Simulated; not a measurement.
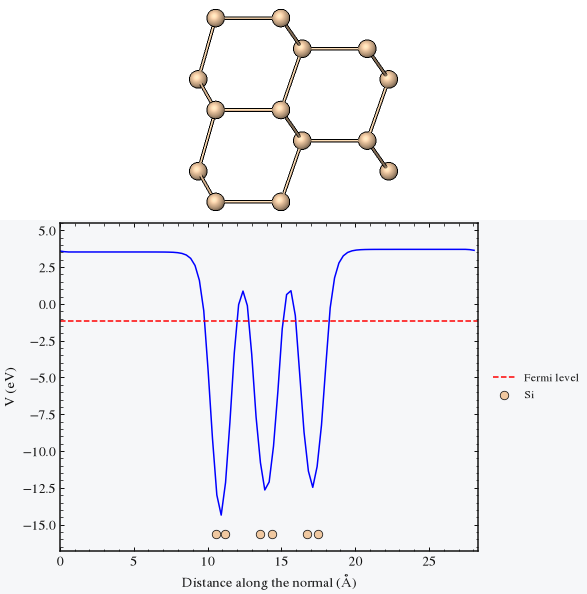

Plane-averaged electrostatic potential energy of an electron across the slab; circles at the bottom mark the heights of the atoms. The structure is drawn too.

The material is Si (slab), 6 atoms in the cell.

Method: DFT PBE, scalar-relativistic, plane waves, PAW, no spin polarisation, 9×9×1 k mesh, Gaussian smearing of 0.05 eV.

**Read off the work function of each face.**

The work function is 4.90 eV at the right face and 4.72 eV at the left.

**How thick are slab and vacuum?**

The outermost atoms are 6.9 Å apart, which leaves 21.4 Å of vacuum in a cell 28.3 Å high.

**Do the two faces differ, and what does that say about the slab's dipole?**

The vacuum levels differ by 0.18 eV, so the slab carries a dipole along its normal.

The atoms aren't at rest in this cell (largest force 0.7 eV/Å), so the relaxed material can differ.

Timing: the PBE single point behind this (6 atoms in its input) took 2 s (wall time) on 4 threads of Intel Xeon 6975P-C (Granite Rapids), with a peak memory of 0.64 GiB. The host was shared, so the time is rough. The program was a development build.
